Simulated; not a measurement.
Read the following structure.

```cif
data_structure
_symmetry_space_group_name_H-M 'F m -3 m'
_symmetry_Int_Tables_number 225
_cell_length_a 3.8539
_cell_length_b 3.8539
_cell_length_c 3.8539
_cell_angle_alpha 90.000
_cell_angle_beta 90.000
_cell_angle_gamma 90.000
_cell_volume 57.24
loop_
_atom_site_label
_atom_site_type_symbol
_atom_site_symmetry_multiplicity
_atom_site_Wyckoff_symbol
_atom_site_fract_x
_atom_site_fract_y
_atom_site_fract_z
_atom_site_occupancy
Ir1 Ir 4 a 0.00000 0.00000 0.00000 1
```

Q: What would you see if this were drawn?

A: The element is iridium. The atoms follow space group Fm-3m (No. 225); the Bravais lattice is face-centred cubic. Type of structure: face-centred cubic (Cu type). The cell holds four atoms. Ir is linked to twelve Ir in a cuboctahedral arrangement at 2.73 Å. The bonds build a three-dimensional framework.

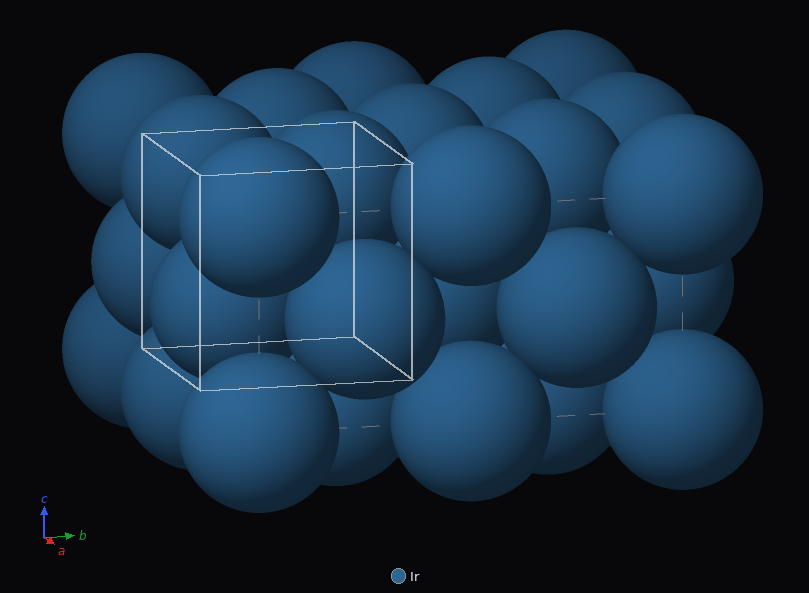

Drawn in the space-filling manner and seen slightly off an axis. The structure is repeated 2×2×1 times; solid lines mark one conventional unit cell. Colours: iridium blue.

The cell started as a structure based on an entry of the Materials Project. Earlier steps of the study may have refined or changed the cell and positions. It went into a calculation with the program.

At this level of theory the cell isn't at rest (stretched, at -11 GPa), so its distances can differ from those at equilibrium, the more so the softer the solid.

The LDA single point behind this needed 0.78 s of wall time on 4 threads of Intel Xeon Platinum 8259CL (Skylake/Cascade Lake), with a peak memory of 0.3 GiB. Launch command: `dft run input.yaml --threads 4 --pin off --max-ram 8192MiB --backend cpu --events-out ev --progress --plain --runs-dir out`. The host was shared with other jobs. The program was a development build.
